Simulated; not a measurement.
# Counting the atoms in a cell of NH₄I

NH₄I in the tetragonal space group P4/nmm; a = 6.066 Å and c = 4.419 Å. The picture shows the structure after relaxing cell and atoms with PBEsol.

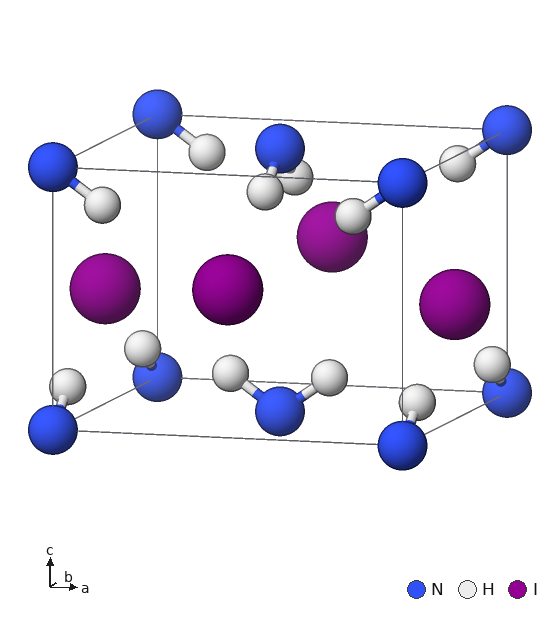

The picture shows more atoms than one cell owns: a corner is shared by eight cells, an edge by four and a face by two. That gives:

| element | place | drawn | share of each | atoms |
| --- | --- | --- | --- | --- |
| N | at a corner | 8 | 1/8 | 1 |
| N | on a face | 2 | 1/2 | 1 |
| H | on a face | 8 | 1/2 | 4 |
| H | inside | 4 | 1 | 4 |
| I | on a face | 4 | 1/2 | 2 |

So the cell holds 2 N, 8 H and 2 I, which is two formula units of NH₄I.

Its volume is 162.57 Å³ and the atoms in it weigh 289.89 u, so the density is 289.89 × 1.6605 / 162.57 = 2.96 g/cm³.

Run time: 43 s on 8 threads of Arm Neoverse V2, shared host (cell relaxation, PBEsol, spin-orbit, H4IN, 12 atoms, k-mesh 4×4×6, cutoff 420 eV).
